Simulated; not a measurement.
**Geometry relaxation of C₄HSi₄ (part 2 of 5)**

C₄HSi₄ (slab, 9 atoms in the cell); DFT PBEsol, scalar-relativistic, plane waves, PAW, spin-polarised; cutoff 420 eV, 9×9×1 k-mesh, Gaussian smearing of 0.05 eV, collinear spins. The structure derives from an entry of the Crystallography Open Database. The input holds or restrains some coordinates. Forces given for the steps count only the free coordinates. It belongs to a series of runs on one base structure; here: H put at a top C site.

Geometry of the input (Å; fractional positions):
```
3.0806  0.0000  0.0000
0.0000  3.0806  0.0000
0.0000  0.0000  26.6241
C  0.0000  0.5000  0.3193
Si 0.5000  0.5000  0.3602
C  0.5000  0.0000  0.4011
Si 0.0000  0.0000  0.4420
C  0.0000  0.5000  0.4831
Si 0.5000  0.5000  0.5238
C  0.5000  0.0000  0.5646
Si 0.0000  0.0000  0.6062
H  0.5000  0.0000  0.6055
```

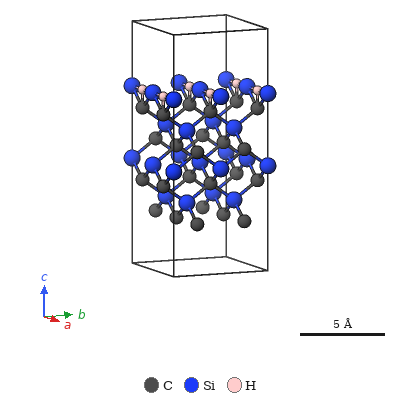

Figure 1. The input geometry (ball-and-stick view of the 2 × 2 repeat of the cell, with the vacuum cut short, seen slightly off an axis). An atom can appear more than once, as a periodic image.

**The program's output, continued**
```
SCF iter   1: F=—  HF=-3487.583462 eV  |F-HF|=—  |Δ(HF+E_count)|=         —  Δρ=4.41e-2 (↑4.17e-2 ↓4.41e-2)  dr2=5.47e1  dr2_m=3.24e-1  M=0.007 μB ∫|m|=0.200 μB  β_m=0.30  ethr=3.10e-3  p=0.000 e·Å  D=2.43e-7 V/Å  ΔV_dip=-0.00 eV  dr2_dipole=1.70e1  V_vac-E_F(+/−)=8.01/8.01 eV  ⟨swp⟩=9.3  Hψ=9139  notcnv=0  defer=16
efield: sawtooth ramp at fractional position 0.9427 (placed from the atoms, in the widest stretch of the axis that holds none; the zero of the levels goes with the place), width 0.0400; the density the first Hamiltonian is built on has a dipole p = 0.000 e·Å; the dipole correction subtracts the counter field D = 2.43e-7 V/Å, which shifts the + side's vacuum level by -0.00 eV against the − side's; the planar-averaged density in the ramp window peaks in size at 4.9e-7 e/Å³
preconditioner: auto → none  [insulator: Δε(μ)=0.095 eV  Ē_g=12.066 eV  σ=0.050 eV  W_gap=0.54  n_scr=16 (ndim 8)  ℏωp=13.4 eV  f_vac=0.566  D(μ)=1.34/eV (n_scr^D=8)  ε∞_Penn≈2.2]
SCF iter   2: F=—  HF=-3725.497816 eV  |F-HF|=—  |Δ(HF+E_count)|=    2.38e2  Δρ=1.18e-1 (↑1.14e-1 ↓1.18e-1)  dr2=7.82e3  dr2_m=1.41e-1  M=0.388 μB ∫|m|=0.391 μB  β_m=0.30  ethr=3.10e-3  p=2.068 e·Å  D=1.48e0 V/Å  ΔV_dip=-39.44 eV  dr2_dipole=5.78e3  V_vac-E_F(+/−)=-6.81/32.63 eV  ⟨swp⟩=23.0  Hψ=23626  notcnv=0  defer=229  κ⁻¹=1.0e0(r=1)
preconditioner: auto → LDOS  [metal: Δε(μ)=0.013 eV  Ē_g=10.519 eV  σ=0.050 eV  W_gap=0.15  n_scr=16 (ndim 8)  ℏωp=13.0 eV  f_vac=0.570  D(μ)=4.09/eV (n_scr^D=14)]
spin=Collinear: LDOS preconditioning applied to the charge; magnetization (m = ρ↑ − ρ↓) channel mixes plain (no charge-response kernel on spin).
SCF iter   3: F=—  HF=-3487.874457 eV  |F-HF|=—  |Δ(HF+E_count)|=    2.38e2  Δρ=3.97e-2 (↑3.70e-2 ↓3.97e-2)  dr2=1.69e2  dr2_m=6.59e-2  M=0.047 μB ∫|m|=0.114 μB  β_m=0.30  ethr=3.10e-3  p=0.249 e·Å  D=1.78e-1 V/Å  ΔV_dip=-4.74 eV  dr2_dipole=6.38e1  V_vac-E_F(+/−)=4.73/9.45 eV  ⟨swp⟩=13.4  Hψ=12944  notcnv=0  defer=153  κ⁻¹=2.8e-3(r=2)
SCF iter   4: F=—  HF=-3483.089519 eV  |F-HF|=—  |Δ(HF+E_count)|=    4.78e0  Δρ=2.20e-2 (↑2.03e-2 ↓2.20e-2)  dr2=5.96e0  dr2_m=3.44e-2  M=0.042 μB ∫|m|=0.070 μB  β_m=0.30  ethr=3.10e-3  p=-0.027 e·Å  D=-1.95e-2 V/Å  ΔV_dip=0.52 eV  dr2_dipole=4.70e-2  V_vac-E_F(+/−)=8.96/8.45 eV  ⟨swp⟩=7.7  Hψ=4117  notcnv=0  defer=161  κ⁻¹=6.0e-5(r=3)
SCF iter   5: F=—  HF=-3481.877985 eV  |F-HF|=—  |Δ(HF+E_count)|=    1.21e0  Δρ=1.09e-2 (↑8.94e-3 ↓1.09e-2)  dr2=6.03e0  dr2_m=2.02e-2  M=0.003 μB ∫|m|=0.053 μB  β_m=0.30  ethr=3.10e-3  p=-0.113 e·Å  D=-8.08e-2 V/Å  ΔV_dip=2.15 eV  dr2_dipole=1.46e0  V_vac-E_F(+/−)=10.38/8.26 eV  ⟨swp⟩=5.5  Hψ=3607  notcnv=0  defer=142  κ⁻¹=8.4e-6(r=4)
SCF iter   6: F=—  HF=-3481.659256 eV  |F-HF|=—  |Δ(HF+E_count)|=   2.19e-1  Δρ=6.28e-3 (↑5.26e-3 ↓6.28e-3)  dr2=6.92e-1  dr2_m=1.07e-2  M=0.015 μB ∫|m|=0.041 μB  β_m=0.30  ethr=3.10e-3  p=-0.134 e·Å  D=-9.59e-2 V/Å  ΔV_dip=2.55 eV  dr2_dipole=4.09e-1  V_vac-E_F(+/−)=10.40/7.88 eV  ⟨swp⟩=3.1  Hψ=1932  notcnv=0  defer=135  κ⁻¹=3.5e-6(r=5)
SCF iter   7: F=—  HF=-3481.583625 eV  |F-HF|=—  |Δ(HF+E_count)|=   7.56e-2  Δρ=3.65e-3 (↑2.82e-3 ↓3.65e-3)  dr2=1.75e-1  dr2_m=5.93e-3  M=0.016 μB ∫|m|=0.035 μB  β_m=0.35  ethr=2.10e-3  p=-0.085 e·Å  D=-6.12e-2 V/Å  ΔV_dip=1.63 eV  dr2_dipole=9.91e-2  V_vac-E_F(+/−)=9.41/7.82 eV  ⟨swp⟩=2.6  Hψ=1751  notcnv=0  defer=132
Mixer restart at iter 7: flushing history
spin-set hold released at iteration 7 (site moments contracting): the magnetisation degrees of freedom join the quasi-Newton model from the next iteration; the mixer history was flushed
SCF iter   8: F=—  HF=-3481.543556 eV  |F-HF|=—  |Δ(HF+E_count)|=   4.01e-2  Δρ=2.58e-3 (↑1.98e-3 ↓2.58e-3)  dr2=8.03e-2  dr2_m=2.93e-3  M=0.017 μB ∫|m|=0.027 μB  β_m=0.64  ethr=5.32e-4  p=-0.020 e·Å  D=-1.43e-2 V/Å  ΔV_dip=0.38 eV  dr2_dipole=3.93e-2  V_vac-E_F(+/−)=8.11/7.75 eV  ⟨swp⟩=4.5  Hψ=2107  notcnv=0  defer=137
density mixer auto → msr1: a metal under ldos (density of states about μ 0.94 of a free-electron gas's, 16 screened modes)
SCF iter   9: F=—  HF=-3481.517182 eV  |F-HF|=—  |Δ(HF+E_count)|=   2.64e-2  Δρ=4.21e-4 (↑4.05e-4 ↓4.21e-4)  dr2=1.41e-2  dr2_m=4.13e-5  M=0.008 μB ∫|m|=0.015 μB  β_m=0.80  ethr=2.43e-4  p=0.120 e·Å  D=8.57e-2 V/Å  ΔV_dip=-2.28 eV  dr2_dipole=6.21e-3  V_vac-E_F(+/−)=5.27/7.56 eV  ⟨swp⟩=6.9  Hψ=3154  notcnv=0  defer=159
SCF iter  10: F=—  HF=-3481.517557 eV  |F-HF|=—  |Δ(HF+E_count)|=   3.75e-4  Δρ=2.56e-4 (↑2.30e-4 ↓2.56e-4)  dr2=1.44e-3  dr2_m=1.42e-5  M=0.005 μB ∫|m|=0.010 μB  β_m=0.90  ethr=4.28e-5  p=0.120 e·Å  D=8.59e-2 V/Å  ΔV_dip=-2.29 eV  dr2_dipole=4.97e-4  V_vac-E_F(+/−)=5.24/7.53 eV  ⟨swp⟩=3.1  Hψ=1783  notcnv=0  defer=140
SCF iter  11: F=—  HF=-3481.517725 eV  |F-HF|=—  |Δ(HF+E_count)|=   1.67e-4  Δρ=1.25e-4 (↑1.09e-4 ↓1.25e-4)  dr2=3.37e-4  dr2_m=1.05e-6  M=-0.001 μB ∫|m|=0.007 μB  β_m=0.95  ethr=4.35e-6  p=0.119 e·Å  D=8.52e-2 V/Å  ΔV_dip=-2.27 eV  dr2_dipole=6.71e-5  V_vac-E_F(+/−)=5.22/7.49 eV  ⟨swp⟩=3.0  Hψ=1964  notcnv=0  defer=140
SCF iter  12: F=—  HF=-3481.517747 eV  |F-HF|=—  |Δ(HF+E_count)|=   2.26e-5  Δρ=9.41e-5 (↑7.11e-5 ↓9.41e-5)  dr2=3.32e-4  dr2_m=1.30e-6  M=-0.005 μB ∫|m|=0.007 μB  β_m=0.84  ethr=1.02e-6  p=0.118 e·Å  D=8.46e-2 V/Å  ΔV_dip=-2.25 eV  dr2_dipole=1.22e-4  V_vac-E_F(+/−)=5.23/7.48 eV  ⟨swp⟩=2.1  Hψ=1503  notcnv=0  defer=132
SCF iter  13: F=—  HF=-3481.517748 eV  |F-HF|=—  |Δ(HF+E_count)|=   7.05e-7  Δρ=6.41e-5 (↑2.89e-5 ↓6.41e-5)  dr2=7.71e-5  dr2_m=3.19e-6  M=-0.009 μB ∫|m|=0.010 μB  β_m=0.92  ethr=1.01e-6  p=0.118 e·Å  D=8.44e-2 V/Å  ΔV_dip=-2.25 eV  dr2_dipole=3.28e-5  V_vac-E_F(+/−)=5.22/7.47 eV  ⟨swp⟩=1.4  Hψ=1233  notcnv=0  defer=132
SCF iter  14: F=—  HF=-3481.517766 eV  |F-HF|=—  |Δ(HF+E_count)|=   1.86e-5  Δρ=7.73e-5 (↑7.73e-5 ↓6.40e-5)  dr2=3.96e-6  dr2_m=1.12e-5  M=-0.018 μB ∫|m|=0.018 μB  β_m=0.96  ethr=6.82e-8  p=0.118 e·Å  D=8.44e-2 V/Å  ΔV_dip=-2.25 eV  dr2_dipole=4.16e-7  V_vac-E_F(+/−)=5.22/7.47 eV  ⟨swp⟩=31.9  Hψ=20819  notcnv=0
SCF iter  15: F=-3481.517939 eV  HF=-3481.517906 eV  |F-HF|=3.30e-5  |Δ(HF+E_count)|=   1.40e-4  Δρ=1.84e-4 (↑1.84e-4 ↓1.77e-4)  dr2=3.50e-5  dr2_m=7.41e-5  M=-0.045 μB ∫|m|=0.047 μB  β_m=0.81  ethr=1.20e-8  p=0.118 e·Å  D=8.45e-2 V/Å  ΔV_dip=-2.25 eV  dr2_dipole=1.20e-5  V_vac-E_F(+/−)=5.22/7.47 eV  ⟨swp⟩=19.5  Hψ=15085  notcnv=0  recentre
SCF iter  16: F=-3481.517993 eV  HF=-3481.517920 eV  |F-HF|=7.34e-5  |Δ(HF+E_count)|=   1.31e-5  Δρ=1.92e-4 (↑1.92e-4 ↓1.81e-4)  dr2=5.74e-6  dr2_m=8.03e-5  M=-0.047 μB ∫|m|=0.049 μB  β_m=0.34  ethr=1.20e-8  p=0.118 e·Å  D=8.45e-2 V/Å  ΔV_dip=-2.25 eV  dr2_dipole=2.36e-6  V_vac-E_F(+/−)=5.22/7.47 eV  ⟨swp⟩=15.0  Hψ=12584  notcnv=0
SCF iter  17: F=-3481.518399 eV  HF=-3481.518214 eV  |F-HF|=1.85e-4  |Δ(HF+E_count)|=   2.95e-4  Δρ=3.19e-4 (↑3.19e-4 ↓3.01e-4)  dr2=2.79e-5  dr2_m=2.21e-4  M=-0.077 μB ∫|m|=0.079 μB  β_m=0.42  ethr=1.20e-8  p=0.118 e·Å  D=8.44e-2 V/Å  ΔV_dip=-2.25 eV  dr2_dipole=1.17e-5  V_vac-E_F(+/−)=5.22/7.47 eV  ⟨swp⟩=18.7  Hψ=14720  notcnv=0
SCF iter  18: F=-3481.519957 eV  HF=-3481.519274 eV  |F-HF|=6.83e-4  |Δ(HF+E_count)|=   1.06e-3  Δρ=6.13e-4 (↑6.13e-4 ↓6.00e-4)  dr2=1.43e-4  dr2_m=8.32e-4  M=-0.141 μB ∫|m|=0.144 μB  β_m=0.43  ethr=1.20e-8  p=0.118 e·Å  D=8.43e-2 V/Å  ΔV_dip=-2.24 eV  dr2_dipole=3.96e-5  V_vac-E_F(+/−)=5.22/7.46 eV  ⟨swp⟩=4.6  Hψ=3253  notcnv=0
SCF iter  19: F=-3481.526564 eV  HF=-3481.523751 eV  |F-HF|=2.81e-3  |Δ(HF+E_count)|=   4.48e-3  Δρ=1.43e-3 (↑1.43e-3 ↓1.35e-3)  dr2=1.37e-3  dr2_m=4.29e-3  M=-0.286 μB ∫|m|=0.289 μB  β_m=0.45  ethr=1.20e-8  p=0.117 e·Å  D=8.38e-2 V/Å  ΔV_dip=-2.23 eV  dr2_dipole=4.44e-4  V_vac-E_F(+/−)=5.22/7.45 eV  ⟨swp⟩=5.2  Hψ=3624  notcnv=0
SCF iter  20: F=-3481.502901 eV  HF=-3481.544807 eV  |F-HF|=4.19e-2  |Δ(HF+E_count)|=   2.11e-2  Δρ=3.27e-3 (↑3.27e-3 ↓2.54e-3)  dr2=4.42e-2  dr2_m=1.84e-2  M=-0.560 μB ∫|m|=0.566 μB  β_m=0.87  ethr=1.20e-8  p=0.117 e·Å  D=8.35e-2 V/Å  ΔV_dip=-2.22 eV  dr2_dipole=2.04e-2  V_vac-E_F(+/−)=5.20/7.42 eV  ⟨swp⟩=6.2  Hψ=4391  notcnv=0  defer=3  recentre
SCF iter  21: F=-3481.519380 eV  HF=-3481.518927 eV  |F-HF|=4.53e-4  |Δ(HF+E_count)|=   2.59e-2  Δρ=5.81e-4 (↑5.81e-4 ↓5.25e-4)  dr2=3.19e-4  dr2_m=6.21e-4  M=-0.118 μB ∫|m|=0.124 μB  β_m=0.87  ethr=1.20e-8  p=0.118 e·Å  D=8.48e-2 V/Å  ΔV_dip=-2.26 eV  dr2_dipole=2.64e-6  V_vac-E_F(+/−)=5.22/7.48 eV  ⟨swp⟩=6.7  Hψ=5122  notcnv=0  defer=4  recentre
SCF iter  22: F=-3481.518155 eV  HF=-3481.518042 eV  |F-HF|=1.13e-4  |Δ(HF+E_count)|=   8.85e-4  Δρ=2.78e-4 (↑2.78e-4 ↓2.58e-4)  dr2=6.08e-5  dr2_m=1.50e-4  M=-0.058 μB ∫|m|=0.063 μB  β_m=0.30  ethr=1.20e-8  p=0.118 e·Å  D=8.48e-2 V/Å  ΔV_dip=-2.26 eV  dr2_dipole=5.73e-6  V_vac-E_F(+/−)=5.22/7.48 eV  ⟨swp⟩=4.4  Hψ=3256  notcnv=0  defer=2  recentre
SCF iter  23: F=-3481.521608 eV  HF=-3481.520306 eV  |F-HF|=1.30e-3  |Δ(HF+E_count)|=   2.26e-3  Δρ=8.47e-4 (↑8.47e-4 ↓8.15e-4)  dr2=3.04e-4  dr2_m=1.54e-3  M=-0.182 μB ∫|m|=0.186 μB  β_m=0.09  ethr=1.20e-8  p=0.118 e·Å  D=8.43e-2 V/Å  ΔV_dip=-2.24 eV  dr2_dipole=4.42e-5  V_vac-E_F(+/−)=5.22/7.46 eV  ⟨swp⟩=5.1  Hψ=3494  notcnv=0  defer=2  recentre
SCF iter  24: F=-3481.529413 eV  HF=-3481.526154 eV  |F-HF|=3.26e-3  |Δ(HF+E_count)|=   5.85e-3  Δρ=1.78e-3 (↑1.78e-3 ↓1.62e-3)  dr2=2.74e-3  dr2_m=6.48e-3  M=-0.341 μB ∫|m|=0.344 μB  β_m=0.14  ethr=1.20e-8  p=0.117 e·Å  D=8.36e-2 V/Å  ΔV_dip=-2.23 eV  dr2_dipole=1.05e-3  V_vac-E_F(+/−)=5.22/7.44 eV  ⟨swp⟩=5.4  Hψ=3610  notcnv=0  defer=2
SCF iter  25: F=-3481.536242 eV  HF=-3481.532585 eV  |F-HF|=3.66e-3  |Δ(HF+E_count)|=   6.43e-3  Δρ=2.52e-3 (↑2.52e-3 ↓2.22e-3)  dr2=7.16e-3  dr2_m=1.27e-2  M=-0.453 μB ∫|m|=0.457 μB  β_m=0.19  ethr=1.20e-8  p=0.116 e·Å  D=8.32e-2 V/Å  ΔV_dip=-2.21 eV  dr2_dipole=3.13e-3  V_vac-E_F(+/−)=5.22/7.43 eV  ⟨swp⟩=4.6  Hψ=3318  notcnv=0  defer=2
SCF iter  26: F=-3481.409333 eV  HF=-3481.550245 eV  |F-HF|=1.41e-1  |Δ(HF+E_count)|=   1.77e-2  Δρ=3.56e-3 (↑3.56e-3 ↓2.19e-3)  dr2=1.12e-1  dr2_m=1.83e-2  M=-0.588 μB ∫|m|=0.595 μB  β_m=0.36  ethr=1.20e-8  p=0.115 e·Å  D=8.23e-2 V/Å  ΔV_dip=-2.19 eV  dr2_dipole=5.30e-2  V_vac-E_F(+/−)=5.19/7.38 eV  ⟨swp⟩=5.8  Hψ=4033  notcnv=0  defer=8  recentre
SCF iter  27: F=-3481.524860 eV  HF=-3481.522273 eV  |F-HF|=2.59e-3  |Δ(HF+E_count)|=   2.80e-2  Δρ=1.19e-3 (↑1.19e-3 ↓1.14e-3)  dr2=5.51e-4  dr2_m=3.03e-3  M=-0.246 μB ∫|m|=0.249 μB  β_m=0.18  ethr=1.20e-8  p=0.117 e·Å  D=8.39e-2 V/Å  ΔV_dip=-2.23 eV  dr2_dipole=1.07e-4  V_vac-E_F(+/−)=5.22/7.45 eV  ⟨swp⟩=6.3  Hψ=4702  notcnv=0  defer=4  recentre
SCF iter  28: F=-3481.529631 eV  HF=-3481.526170 eV  |F-HF|=3.46e-3  |Δ(HF+E_count)|=   3.90e-3  Δρ=1.78e-3 (↑1.78e-3 ↓1.62e-3)  dr2=2.58e-3  dr2_m=6.47e-3  M=-0.340 μB ∫|m|=0.344 μB  β_m=0.05  ethr=1.20e-8  p=0.117 e·Å  D=8.36e-2 V/Å  ΔV_dip=-2.22 eV  dr2_dipole=9.95e-4  V_vac-E_F(+/−)=5.22/7.44 eV  ⟨swp⟩=4.6  Hψ=3467  notcnv=0  defer=2  recentre
SCF iter  29: F=-3481.533905 eV  HF=-3481.536568 eV  |F-HF|=2.66e-3  |Δ(HF+E_count)|=   1.04e-2  Δρ=2.86e-3 (↑2.86e-3 ↓2.43e-3)  dr2=1.38e-2  dr2_m=1.58e-2  M=-0.504 μB ∫|m|=0.508 μB  β_m=0.03  ethr=1.20e-8  p=0.116 e·Å  D=8.30e-2 V/Å  ΔV_dip=-2.21 eV  dr2_dipole=6.40e-3  V_vac-E_F(+/−)=5.21/7.42 eV  ⟨swp⟩=5.4  Hψ=3626  notcnv=0  defer=6  recentre
SCF iter  30: F=-3481.535177 eV  HF=-3481.531927 eV  |F-HF|=3.25e-3  |Δ(HF+E_count)|=   4.64e-3  Δρ=2.46e-3 (↑2.46e-3 ↓2.17e-3)  dr2=7.04e-3  dr2_m=1.20e-2  M=-0.440 μB ∫|m|=0.445 μB  β_m=0.01  ethr=1.20e-8  p=0.116 e·Å  D=8.32e-2 V/Å  ΔV_dip=-2.22 eV  dr2_dipole=3.05e-3  V_vac-E_F(+/−)=5.22/7.43 eV  ⟨swp⟩=4.4  Hψ=3109  notcnv=0  defer=6  recentre
SCF iter  31: F=-3481.536429 eV  HF=-3481.533193 eV  |F-HF|=3.24e-3  |Δ(HF+E_count)|=   1.27e-3  Δρ=2.58e-3 (↑2.58e-3 ↓2.26e-3)  dr2=7.84e-3  dr2_m=1.32e-2  M=-0.462 μB ∫|m|=0.466 μB  β_m=0.04  ethr=1.20e-8  p=0.116 e·Å  D=8.32e-2 V/Å  ΔV_dip=-2.21 eV  dr2_dipole=3.47e-3  V_vac-E_F(+/−)=5.22/7.43 eV  ⟨swp⟩=3.1  Hψ=2579  notcnv=0  defer=6
SCF iter  32: F=-3481.536460 eV  HF=-3481.532468 eV  |F-HF|=3.99e-3  |Δ(HF+E_count)|=   7.26e-4  Δρ=2.51e-3 (↑2.51e-3 ↓2.20e-3)  dr2=6.79e-3  dr2_m=1.25e-2  M=-0.452 μB ∫|m|=0.456 μB  β_m=0.03  ethr=1.20e-8  p=0.116 e·Å  D=8.30e-2 V/Å  ΔV_dip=-2.21 eV  dr2_dipole=3.00e-3  V_vac-E_F(+/−)=5.22/7.43 eV  ⟨swp⟩=3.1  Hψ=2209  notcnv=0  defer=6
SCF iter  33: F=-3481.536107 eV  HF=-3481.535000 eV  |F-HF|=1.11e-3  |Δ(HF+E_count)|=   2.53e-3  Δρ=2.74e-3 (↑2.74e-3 ↓2.35e-3)  dr2=1.04e-2  dr2_m=1.47e-2  M=-0.486 μB ∫|m|=0.490 μB  β_m=0.07  ethr=1.20e-8  p=0.116 e·Å  D=8.29e-2 V/Å  ΔV_dip=-2.21 eV  dr2_dipole=4.75e-3  V_vac-E_F(+/−)=5.21/7.42 eV  ⟨swp⟩=3.7  Hψ=2550  notcnv=0  defer=5
SCF iter  34: F=-3481.517418 eV  HF=-3481.540605 eV  |F-HF|=2.32e-2  |Δ(HF+E_count)|=   5.61e-3  Δρ=3.13e-3 (↑3.13e-3 ↓2.46e-3)  dr2=2.95e-2  dr2_m=1.77e-2  M=-0.542 μB ∫|m|=0.546 μB  β_m=0.17  ethr=1.20e-8  p=0.115 e·Å  D=8.27e-2 V/Å  ΔV_dip=-2.20 eV  dr2_dipole=1.40e-2  V_vac-E_F(+/−)=5.21/7.41 eV  ⟨swp⟩=4.4  Hψ=3101  notcnv=0  defer=5  recentre
SCF iter  35: F=-3481.531046 eV  HF=-3481.537437 eV  |F-HF|=6.39e-3  |Δ(HF+E_count)|=   3.17e-3  Δρ=2.91e-3 (↑2.91e-3 ↓2.44e-3)  dr2=1.66e-2  dr2_m=1.62e-2  M=-0.514 μB ∫|m|=0.518 μB  β_m=0.06  ethr=1.20e-8  p=0.115 e·Å  D=8.26e-2 V/Å  ΔV_dip=-2.20 eV  dr2_dipole=7.86e-3  V_vac-E_F(+/−)=5.21/7.41 eV  ⟨swp⟩=3.6  Hψ=2602  notcnv=0  defer=5  recentre
```

Time and hardware: the PBEsol relaxation behind this (9 atoms in its input) took 5.5 min (wall time) on 2 threads of Intel Xeon 6975P-C (Granite Rapids), with a peak memory of 0.96 GiB. The command was `dft run input.yaml --threads 2 --pin off --max-ram 5120MiB --backend cpu --events-out ev --progress --plain --runs-dir out`. The host was shared, so the time is rough. The program was a development build.
